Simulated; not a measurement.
**BSiF (triplet): the correlation ladder, cc-pVDZ**

Aim: climb from Hartree-Fock through coupled cluster for BSiF (triplet) at one geometry and basis, and see what each rung misses.

The runs use an electronic-structure code, Gaussian basis; cc-pVDZ, core rule «outside noble gas», up to 7 orbitals frozen.

The runs, in order: UHF; CCSD(T) on ROHF; CCSD(T) on UHF; BCCD(T) on ROHF; CISD as a restricted active space (open shells left free, so some higher excitations enter); CCSDT(Q) on ROHF; CCSDT(Q) on UHF.

32 further runs of the same task are left out: 2 for a known fault of the program, 12 that didn't finish, 18 set aside as unsound or not needed. Runs told in other sessions of the task aren't counted.

### 1 The system

The geometry is a PBE0/def2-TZVP stationary point (not a proven minimum).

3 atoms, charge 0, spin multiplicity 3.

Atoms are counted from 1 here; the program's logs count them from 0.

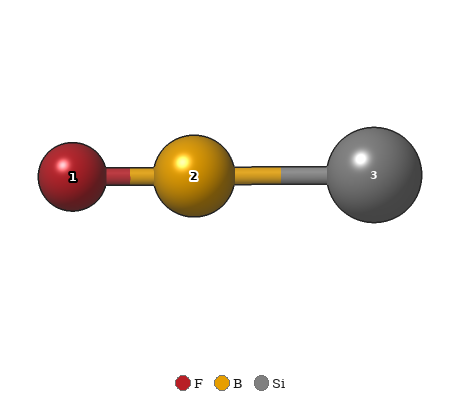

The structure; fluorine red, boron amber, silicon grey; atoms are numbered from 1 in the order of the file.

As a file:

```xyz
3
BFSi
F     0.0000    0.0000    1.4854
B     0.0000    0.0000    0.2051
Si    0.0000    0.0000   -1.6905
```

In the tables R marks a restricted open-shell determinant and U an unrestricted one; energies count from the table's Hartree-Fock row.

### 2 UHF

Input file in.yaml:

```yaml
crystal:
  periodic: [false, false, false]
  atoms:
    - {symbol: F, position_ang: [0.000000, 0.000000, 1.485424]}
    - {symbol: B, position_ang: [0.000000, 0.000000, 0.205103]}
    - {symbol: Si, position_ang: [0.000000, 0.000000, -1.690526]}
basis:
  gaussian: {orbitals: cc-pVDZ}
magnetization: {spin_polarized: true, initial_magnetization: 2}
hamiltonian: {xc: hf}
output: {orbitals: {seedname: orbitals}}
```

Started as:

```console
$ dft run in.yaml --threads 1 --pin off --events-out ev --progress --plain --max-ram 2393MiB
```

The program printed:

```text
Functional definition: HF
  name "HF"
  cite "Fock, Z. Phys. 61, 126 (1930) doi:10.1007/BF01340294"
  parent pbe
  exchange = exact_x
  correlation = 0
445 factors; integrals over basis functions are off by at most 1.1e-3 eV
mean field evaluation 1: about -11237.5958 eV, gradient 1.4e1 eV
mean field evaluation 2: about -11237.6666 eV, gradient 1.4e1 eV
mean field evaluation 4: about -11238.7934 eV, gradient 2.1e0 eV
mean field evaluation 8: about -11238.8589 eV, gradient 3.1e-1 eV
mean field evaluation 16: about -11238.8612 eV, gradient 1.6e-5 eV
mean field -11238.86116002 eV, -413.0205296569 hartree, gradient 1.6e-5 eV, S^2 2.026216; 0 other end points of the search recorded, 0 dependent functions left out
reference -11238.86116002 eV, -413.0205296569 hartree; 15, 13 occupied and 31, 33 virtual orbitals, 445 factors
Total energy: -11238.86116002 eV, -413.0205296569 hartree
```

Run time: 0.76 s. Hardware: 1 thread of Arm Neoverse N1, shared host.

From the report: ⟨S²⟩ of the determinant 2.026 (pure triplet: 2.00).

### 3 CCSD(T) on ROHF

Changes to in.yaml since step 2:

```diff
@@ -8,4 +8,4 @@
   gaussian: {orbitals: cc-pVDZ}
-magnetization: {spin_polarized: true, initial_magnetization: 2}
-hamiltonian: {xc: hf}
-output: {orbitals: {seedname: orbitals}}
+magnetization: {spin_polarized: false, initial_magnetization: 2}
+correlation: {method: ccsd_t, electrons: outside_noble_gas}
+output: {forces: true}
```

Same command.

The program printed, cut to the lines that bear on the results:

```text
Functional definition: HF
  name "HF"
  cite "Fock, Z. Phys. 61, 126 (1930) doi:10.1007/BF01340294"
  parent pbe
[...]
445 factors; integrals over basis functions are off by at most 1.1e-3 eV
[...]
mean field -11238.74314479 eV, -413.0161926774 hartree, gradient 3.0e-6 eV, S^2 2.000000; 1 other end points of the search recorded, 0 dependent functions left out
determinant -11238.74314479 eV, -413.0161926774 hartree, with singles and doubles -11248.02905194 eV, -413.3574434708 hartree
determinant -11236.25144544 eV, -412.9246244153 hartree, with singles and doubles -11245.72117910 eV, -413.2726307082 hartree
7 core orbitals not correlated: weight in the atoms' cores, before any rotation towards them, 1.000 or more for the frozen orbitals, at most 0.000 for the correlated occupied ones
reference -11238.74314479 eV, -413.0161926774 hartree; 8, 6 occupied and 31, 33 virtual orbitals, 445 factors
second order -8.57848552 eV of doubles, -0.05458604 eV of singles
cycle   1  -9.28582516 eV  change    8.2e-5 eV  update   5.0e-4
[...]
cycle   8  -9.28588208 eV  change    2.1e-6 eV  update   5.8e-7
perturbative correction -0.27258189 eV, -0.0100171997 hartree
[...]
Total energy: -11248.30160876 eV, -413.3674597494 hartree
Atom 0 at     0.000000     0.000000     1.485424 Å, force    -0.000000     0.000000     1.128041 eV/Å
Atom 1 at     0.000000     0.000000     0.205103 Å, force    -0.000000     0.000000    -0.415150 eV/Å
Atom 2 at     0.000000     0.000000    -1.690526 Å, force     0.000000    -0.000000    -0.712891 eV/Å
Dipole moment:    -0.000000     0.000000     0.253742 e Å
```

Wall time 10 s (1 thread of Arm Neoverse N1, shared host).

From the report: correlation -9.5585 eV; T1 0.020; largest double amplitude 0.08.

### 4 CCSD(T) on UHF

Changes to in.yaml since step 3:

```diff
@@ -8,3 +8,3 @@
   gaussian: {orbitals: cc-pVDZ}
-magnetization: {spin_polarized: false, initial_magnetization: 2}
+magnetization: {spin_polarized: true, initial_magnetization: 2}
 correlation: {method: ccsd_t, electrons: outside_noble_gas}
```

Same command.

The program printed, cut to the lines that bear on the results:

```text
Functional definition: HF
  name "HF"
  cite "Fock, Z. Phys. 61, 126 (1930) doi:10.1007/BF01340294"
  parent pbe
[...]
445 factors; integrals over basis functions are off by at most 1.1e-3 eV
[...]
mean field -11238.86116002 eV, -413.0205296569 hartree, gradient 3.9e-6 eV, S^2 2.026216; 1 other end points of the search recorded, 0 dependent functions left out
determinant -11238.86116002 eV, -413.0205296569 hartree, with singles and doubles -11248.03220208 eV, -413.3575592365 hartree
determinant -11236.64022851 eV, -412.9389119293 hartree, with singles and doubles -11245.70340259 eV, -413.2719774337 hartree
7 core orbitals not correlated: weight in the atoms' cores, before any rotation towards them, 1.000 or more for the frozen orbitals, at most 0.000 for the correlated occupied ones
reference -11238.86116002 eV, -413.0205296569 hartree; 8, 6 occupied and 31, 33 virtual orbitals, 445 factors
second order -8.49060257 eV of doubles, -0.00000000 eV of singles
cycle   1  -9.17143372 eV  change   -3.9e-4 eV  update   8.7e-4
[...]
cycle   8  -9.17164518 eV  change    2.3e-6 eV  update   8.6e-7
perturbative correction -0.26839046 eV, -0.0098631673 hartree
[...]
Total energy: -11248.30119565 eV, -413.3674445678 hartree
Atom 0 at     0.000000     0.000000     1.485424 Å, force     0.000000     0.000000     1.127517 eV/Å
Atom 1 at     0.000000     0.000000     0.205103 Å, force    -0.000000    -0.000000    -0.416211 eV/Å
Atom 2 at     0.000000     0.000000    -1.690526 Å, force    -0.000000    -0.000000    -0.711306 eV/Å
Dipole moment:     0.000000     0.000000     0.253899 e Å
```

Run time: 10 s. Hardware: 1 thread of Arm Neoverse N1, shared host.

From the report: ⟨S²⟩ of the determinant 2.026 (pure triplet: 2.00); correlation -9.4400 eV; T1 0.019; largest double amplitude 0.08.

### 5 BCCD(T) on ROHF

Changes to in.yaml since step 4:

```diff
@@ -8,4 +8,3 @@
   gaussian: {orbitals: cc-pVDZ}
-magnetization: {spin_polarized: true, initial_magnetization: 2}
-correlation: {method: ccsd_t, electrons: outside_noble_gas}
-output: {forces: true}
+magnetization: {spin_polarized: false, initial_magnetization: 2}
+correlation: {method: bccd_t, electrons: outside_noble_gas}
```

The command is unchanged.

The program printed, cut to the lines that bear on the results:

```text
Functional definition: HF
  name "HF"
  cite "Fock, Z. Phys. 61, 126 (1930) doi:10.1007/BF01340294"
  parent pbe
[...]
445 factors; integrals over basis functions are off by at most 1.1e-3 eV
[...]
mean field -11238.74314479 eV, -413.0161926774 hartree, gradient 3.0e-6 eV, S^2 2.000000; 1 other end points of the search recorded, 0 dependent functions left out
determinant -11238.74314479 eV, -413.0161926774 hartree, with singles and doubles -11248.02905194 eV, -413.3574434708 hartree
determinant -11236.25144544 eV, -412.9246244153 hartree, with singles and doubles -11245.72117910 eV, -413.2726307082 hartree
7 core orbitals not correlated: weight in the atoms' cores, before any rotation towards them, 1.000 or more for the frozen orbitals, at most 0.000 for the correlated occupied ones
reference -11238.74314479 eV, -413.0161926774 hartree; 8, 6 occupied and 31, 33 virtual orbitals, 445 factors
second order -8.57848552 eV of doubles, -0.05458604 eV of singles
cycle   1  -9.26147854 eV  change    2.4e-2 eV  update   1.1e-2
[...]
cycle   8  -9.25973987 eV  change    9.7e-6 eV  update   1.0e-5
perturbative correction -0.30410221 eV, -0.0111755500 hartree
Total energy: -11248.30698687 eV, -413.3676573912 hartree
```

Run time: 4.4 s. Hardware: 1 thread of Arm Neoverse N1, shared host.

From the report: correlation -9.5638 eV; largest double amplitude 0.08.

### 6 CISD as a restricted active space (open shells left free, so some higher excitations enter)

Changes to in.yaml since step 5:

```diff
@@ -9,2 +9,2 @@
 magnetization: {spin_polarized: false, initial_magnetization: 2}
-correlation: {method: bccd_t, electrons: outside_noble_gas}
+correlation: {active_space: {ras: {orbitals: [6, 2, 31], electrons: 14, max_holes: 2, max_particles: 2}, fixed_orbitals: true}}
```

The command is unchanged.

The program printed:

```text
Functional definition: HF
  name "HF"
  cite "Fock, Z. Phys. 61, 126 (1930) doi:10.1007/BF01340294"
  parent pbe
  exchange = exact_x
  correlation = 0
445 factors; integrals over basis functions are off by at most 1.1e-3 eV
mean field evaluation 1: about -11237.5715 eV, gradient 2.0e1 eV
mean field evaluation 2: about -11237.6336 eV, gradient 2.0e1 eV
mean field evaluation 4: about -11238.7072 eV, gradient 2.1e0 eV
mean field evaluation 8: about -11238.7423 eV, gradient 2.4e-1 eV
mean field evaluation 16: about -11238.7431 eV, gradient 3.0e-6 eV
mean field -11238.74314479 eV, -413.0161926774 hartree, gradient 3.0e-6 eV, S^2 2.000000; 0 other end points of the search recorded, 0 dependent functions left out
reference -11238.74314479 eV, -413.0161926774 hartree; 15, 13 occupied and 31, 33 virtual orbitals, 445 factors
state -11247.18058372 eV, -413.3262628390 hartree
Total energy: -11247.18058372 eV, -413.3262628390 hartree
```

Run time: 12 s. Hardware: 1 thread of Arm Neoverse N1, shared host.

From the report: 76,354 determinants.

### 7 CCSDT(Q) on ROHF

Changes to in.yaml since step 6:

```diff
@@ -9,2 +9,2 @@
 magnetization: {spin_polarized: false, initial_magnetization: 2}
-correlation: {active_space: {ras: {orbitals: [6, 2, 31], electrons: 14, max_holes: 2, max_particles: 2}, fixed_orbitals: true}}
+correlation: {method: ccsdt_q, electrons: outside_noble_gas}
```

Same command.

The program printed, cut to the lines that bear on the results:

```text
Functional definition: HF
  name "HF"
  cite "Fock, Z. Phys. 61, 126 (1930) doi:10.1007/BF01340294"
  parent pbe
[...]
804 factors; integrals over basis functions are off by at most 1.6e-7 eV
[...]
mean field -11238.74320184 eV, -413.0161947739 hartree, gradient 1.3e-6 eV, S^2 2.000000; 1 other end points of the search recorded, 0 dependent functions left out
determinant -11238.74320184 eV, -413.0161947739 hartree, with singles and doubles -11248.02912266 eV, -413.3574460699 hartree
determinant -11236.25150123 eV, -412.9246264655 hartree, with singles and doubles -11245.72124300 eV, -413.2726330566 hartree
7 core orbitals not correlated: weight in the atoms' cores, before any rotation towards them, 1.000 or more for the frozen orbitals, at most 0.000 for the correlated occupied ones
reference -11238.74320184 eV, -413.0161947739 hartree; 8, 6 occupied and 31, 33 virtual orbitals, 804 factors
second order -8.57850696 eV of doubles, -0.05458574 eV of singles
cycle   1  -8.94235909 eV  change   -3.1e-1 eV  update   1.0e-1
[...]
cycle  17  -9.59509428 eV  change   -5.5e-7 eV  update   6.1e-7
perturbative correction -0.01995801 eV, -0.0007334434 hartree
Total energy: -11248.35825413 eV, -413.3695414282 hartree
```

Wall time 81 s (1 thread of Arm Neoverse N1, shared host); peak memory 0.63 GiB.

From the report: correlation -9.6151 eV; T1 0.020; largest double amplitude 0.09.

### 8 CCSDT(Q) on UHF

Changes to in.yaml since step 7:

```diff
@@ -8,3 +8,3 @@
   gaussian: {orbitals: cc-pVDZ}
-magnetization: {spin_polarized: false, initial_magnetization: 2}
+magnetization: {spin_polarized: true, initial_magnetization: 2}
 correlation: {method: ccsdt_q, electrons: outside_noble_gas}
```

Launched as before.

The program printed, cut to the lines that bear on the results:

```text
Functional definition: HF
  name "HF"
  cite "Fock, Z. Phys. 61, 126 (1930) doi:10.1007/BF01340294"
  parent pbe
[...]
804 factors; integrals over basis functions are off by at most 1.6e-7 eV
[...]
mean field -11238.86121664 eV, -413.0205317378 hartree, gradient 2.2e-6 eV, S^2 2.026216; 1 other end points of the search recorded, 0 dependent functions left out
determinant -11238.86121664 eV, -413.0205317378 hartree, with singles and doubles -11248.03227236 eV, -413.3575618192 hartree
determinant -11236.64029130 eV, -412.9389142368 hartree, with singles and doubles -11245.70347082 eV, -413.2719799412 hartree
7 core orbitals not correlated: weight in the atoms' cores, before any rotation towards them, 1.000 or more for the frozen orbitals, at most 0.000 for the correlated occupied ones
reference -11238.86121664 eV, -413.0205317378 hartree; 8, 6 occupied and 31, 33 virtual orbitals, 804 factors
second order -8.49062383 eV of doubles, -0.00000000 eV of singles
cycle   1  -8.80110670 eV  change   -3.1e-1 eV  update   1.0e-1
[...]
cycle  17  -9.47748780 eV  change   -6.5e-7 eV  update   6.9e-7
perturbative correction -0.02302787 eV, -0.0008462586 hartree
Total energy: -11248.36173231 eV, -413.3696692489 hartree
```

It took 67 s on 1 thread of Arm Neoverse N1, shared host; peak memory 0.48 GiB.

From the report: ⟨S²⟩ of the determinant 2.026 (pure triplet: 2.00); correlation -9.5005 eV; T1 0.019; largest double amplitude 0.09.

### 9 Misses and costs

The yardstick is UCCSDT(Q), where the cluster series has nearly closed. Rows without a time are mean-field rows or come out of runs for another level: lower rungs of the coupled-cluster runs, or the Hartree-Fock search. The times of RCCSD(T), UCCSD(T) include forces.

Differences are taken before rounding.

| method | energy from the lowest ROHF (meV) | from UCCSDT(Q) (meV) | time |
| --- | --- | --- | --- |
| ROHF | 0.0 | +9618.6 |  |
| UHF | -118.0 | +9500.6 |  |
| RMP2 | -8633.1 | +985.5 |  |
| UMP2 | -8608.6 | +1010.0 |  |
| CISD | -8437.4 | +1181.1 | 12 s |
| RCCSD | -9285.9 | +332.7 |  |
| UCCSD | -9289.7 | +328.9 |  |
| RCCSD(T) | -9558.5 | +60.1 | 10 s |
| UCCSD(T) | -9558.1 | +60.5 | 10 s |
| BCCD(T) | -9563.8 | +54.7 | 4.4 s |
| RCCSDT | -9595.2 | +23.4 |  |
| UCCSDT | -9595.6 | +23.0 |  |
| RCCSDT(Q) | -9615.1 | +3.5 | 81 s |
| UCCSDT(Q) | -9618.6 | 0 | 67 s |

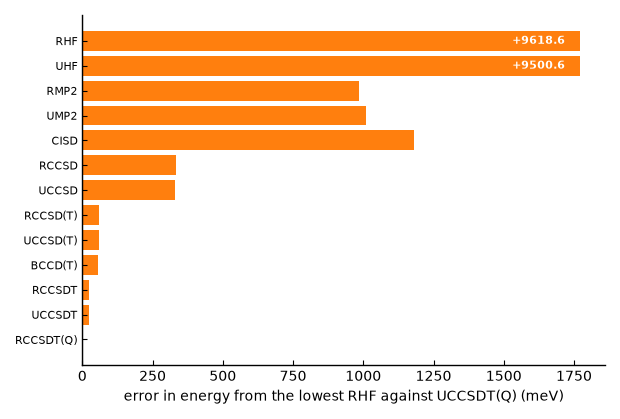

Error of each method against UCCSDT(Q). Bars with a number in them are cut short.

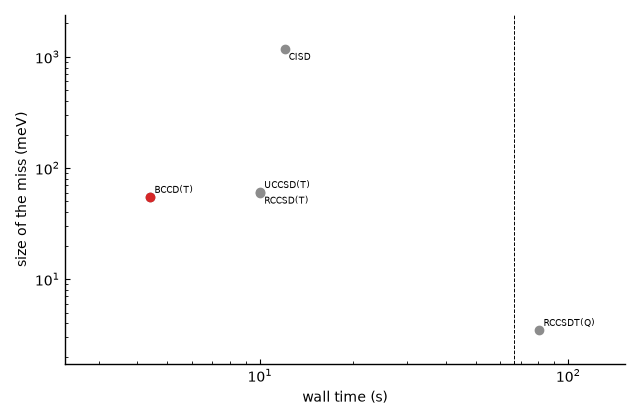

Miss against cost. Red marks the levels that no quicker level drawn beats (of those quicker than the yardstick), and the dashed line is the time of UCCSDT(Q). Times are from a shared host.

With the free atoms at the same levels and basis (separate runs), the atomisation energy is 9.160 eV at UCCSDT(Q), 9.129 eV at RCCSD(T), 9.126 eV at UCCSD(T), 7.383 eV at ROHF.

### 10 Outcome

```
                         quantity                      value
    UCCSDT(Q) from the ROHF energy                 -9.6186 eV
              RMP2 from UCCSDT(Q)                 +985.5 meV
              UMP2 from UCCSDT(Q)                +1010.0 meV
             RCCSD from UCCSDT(Q)                 +332.7 meV
          RCCSD(T) from UCCSDT(Q)                  +60.1 meV
          UCCSD(T) from UCCSDT(Q)                  +60.5 meV
         RCCSDT(Q) from UCCSDT(Q)                   +3.5 meV
levels within 1 kcal/mol (43 meV)  RCCSDT, UCCSDT, RCCSDT(Q)
                    T1 diagnostic                      0.020
```

**Reading.** RCCSD(T) lands +60.1 meV from the yardstick (0.6 % of the correlation energy). These misses are within one basis, not against nature; the frozen cores of restricted and unrestricted runs differ, which can shift their rows.

With open shells the CI space here admits some higher excitations, so it is larger than plain CISD.

For cost: BCCD(T) gets within 54.7 meV in 4.4 s, where UCCSDT(Q) took 67 s.
